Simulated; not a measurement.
**Single-point calculation of C₂H₈AlNSi**

The run: single-point calculation of C₂H₈AlNSi, multiplicity 3, SMILES C=C[NH][AlH][SiH3]. Method and program: UKS B3LYP/cc-pVDZ.

The geometry comes from this level: PBE0-D4/def2-TZVP. Figures and captions count atoms from 1; the log counts them from 0 in places.

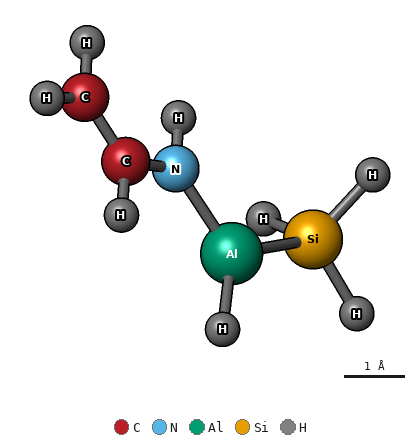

*The structure (ball-and-stick view, seen at a tilt). Sticks mark near contacts.*

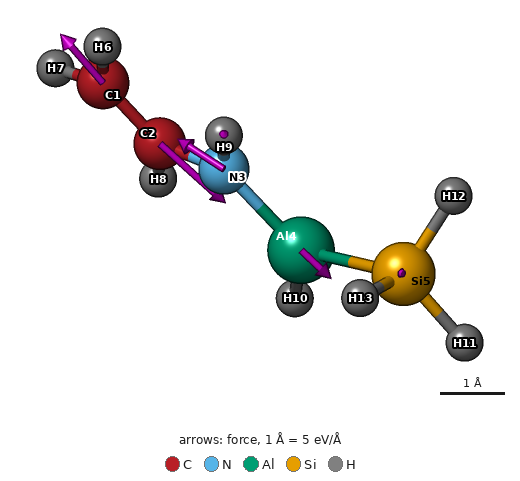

*Forces on the atoms as pink arrows (ball-and-stick view, seen at a tilt; atoms are numbered from 1 in the order of the input); the smallest are left out.*

The largest act on C2 (7.06 eV/Å); C1 (5.35 eV/Å); N3 (4.71 eV/Å); Al4 (3.35 eV/Å). The geometry is not a stationary point of this energy.

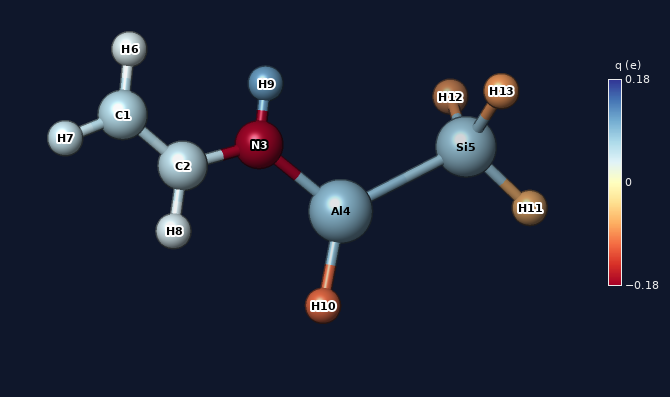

*Mulliken charges, as the colour of each atom (ball-and-stick view, seen at a tilt; atoms are numbered from 1 in the order of the input; Mulliken charges depend strongly on the basis).*

By element: C +0.06, N −0.18, Al +0.08, Si +0.07 and H −0.11 to +0.11 e.

The input and output of the run follow.

**Input file**
```yaml
crystal:
  periodic: [false, false, false]
  atoms:
    - {symbol: C, position_ang: [-1.565620, 2.267605, 1.271084]}
    - {symbol: C, position_ang: [-1.468351, 1.078639, 0.676014]}
    - {symbol: N, position_ang: [-0.304614, 0.457578, 0.257027]}
    - {symbol: Al, position_ang: [-0.139544, -1.133831, -0.542339]}
    - {symbol: Si, position_ang: [2.134244, -1.845954, -1.113180]}
    - {symbol: H, position_ang: [-0.692015, 2.874590, 1.485115]}
    - {symbol: H, position_ang: [-2.531861, 2.658378, 1.557401]}
    - {symbol: H, position_ang: [-2.369544, 0.501791, 0.479432]}
    - {symbol: H, position_ang: [0.515700, 1.016936, 0.452714]}
    - {symbol: H, position_ang: [-1.493071, -1.916989, -0.796529]}
    - {symbol: H, position_ang: [2.151855, -3.180989, -1.773724]}
    - {symbol: H, position_ang: [2.788254, -0.877614, -2.040314]}
    - {symbol: H, position_ang: [2.994868, -1.934840, 0.101901]}
basis:
  gaussian: {orbitals: cc-pVDZ, nuclear_model: gaussian}
magnetization: {spin_polarized: true, initial_magnetization: 2}
hamiltonian: {xc: {name: B3LYP}}
scf: {lower_state_search: off}
output: {forces: true}
```

Launched with:
```bash
dft run in.yaml --threads 4 --pin off --events-out ev --progress --plain --max-ram 10444MiB
```

**Log**
```
Functional definition: B3LYP
  name "B3LYP"
  cite "Stephens, Devlin, Chabalowski & Frisch, J. Phys. Chem. 98, 11623 (1994) doi:10.1021/j100096a001"
  cite "Becke, Phys. Rev. A 38, 3098 (1988) doi:10.1103/PhysRevA.38.3098"
  cite "Lee, Yang & Parr, Phys. Rev. B 37, 785 (1988) doi:10.1103/PhysRevB.37.785"
  cite "Vosko, Wilk & Nusair, Can. J. Phys. 58, 1200 (1980) doi:10.1139/p80-159"
  parameter a0 = 0.2
  parameter ax = 0.72
  parameter ac = 0.81
  exchange = (1 - a0 - ax)*slater_x + ax*b88_x + a0*exact_x
  correlation = (1 - ac)*vwn_rpa_c + ac*lyp_c
these checks for a lower state are left out or cut short: stability, starts, cluster_reference, orbital_swaps, neighbouring_geometries, increment
1106 factors; integrals over basis functions are off by at most 1.2e-3 eV
mean field evaluation 1: about -18144.2499 eV, gradient 5.5e1 eV
mean field evaluation 2: about -17729.0680 eV, gradient 2.0e2 eV
mean field evaluation 4: about -18164.1882 eV, gradient 1.6e1 eV
mean field evaluation 8: about -18166.4056 eV, gradient 8.2e-1 eV
mean field evaluation 16: about -18166.6033 eV, gradient 2.3e-2 eV
mean field -18166.60334069 eV, -667.6103590043 hartree, gradient 1.4e-6 eV, S^2 2.007542; 0 other end points of the search recorded, 0 dependent functions left out
the calculation of the forces begins
reference -18166.60367353 eV, -667.6103712360 hartree; 28, 26 occupied and 90, 92 virtual orbitals, 1106 factors
Total energy: -18166.60367353 eV, -667.6103712360 hartree
Atom 0 at    -1.565620     2.267605     1.271084 Å, force     0.057710     4.801267     2.359007 eV/Å
Atom 1 at    -1.468351     1.078639     0.676014 Å, force     1.923398    -6.017912    -3.151286 eV/Å
Atom 2 at    -0.304614     0.457578     0.257027 Å, force    -2.831549     3.257833     1.879402 eV/Å
Atom 3 at    -0.139544    -1.133831    -0.542339 Å, force     0.731373    -2.905206    -1.501861 eV/Å
Atom 4 at     2.134244    -1.845954    -1.113180 Å, force    -0.540803     0.292409     0.196689 eV/Å
Atom 5 at    -0.692015     2.874590     1.485115 Å, force     0.199871     0.221171     0.089574 eV/Å
Atom 6 at    -2.531861     2.658378     1.557401 Å, force    -0.269773     0.177030     0.113395 eV/Å
Atom 7 at    -2.369544     0.501791     0.479432 Å, force    -0.119996    -0.193046    -0.083150 eV/Å
Atom 8 at     0.515700     1.016936     0.452714 Å, force     0.472613     0.313389     0.108452 eV/Å
Atom 9 at    -1.493071    -1.916989    -0.796529 Å, force    -0.177332     0.159290     0.095726 eV/Å
Atom 10 at     2.151855    -3.180989    -1.773724 Å, force    -0.020419    -0.167199    -0.080514 eV/Å
Atom 11 at     2.788254    -0.877614    -2.040314 Å, force     0.275069     0.093196    -0.139464 eV/Å
Atom 12 at     2.994868    -1.934840     0.101901 Å, force     0.299838    -0.032222     0.114030 eV/Å
Dipole moment:    -0.437521     1.061501     0.565087 e Å
Checks for a lower state left out: stability, starts, cluster_reference, orbital_swaps, neighbouring_geometries, increment
```

**Summary**

```csv
quantity,value
outcome,converged
total energy,−18166.6037 eV
⟨S²⟩,2.008
largest force (length of the vector),7.060 eV/Å
dipole moment,6.15 D
hardware,"4 threads of AMD EPYC, 23 GiB of memory available, shared host"
wall time,2.1 s (CPU time 7.5 s)
peak memory,0.6 GiB
```
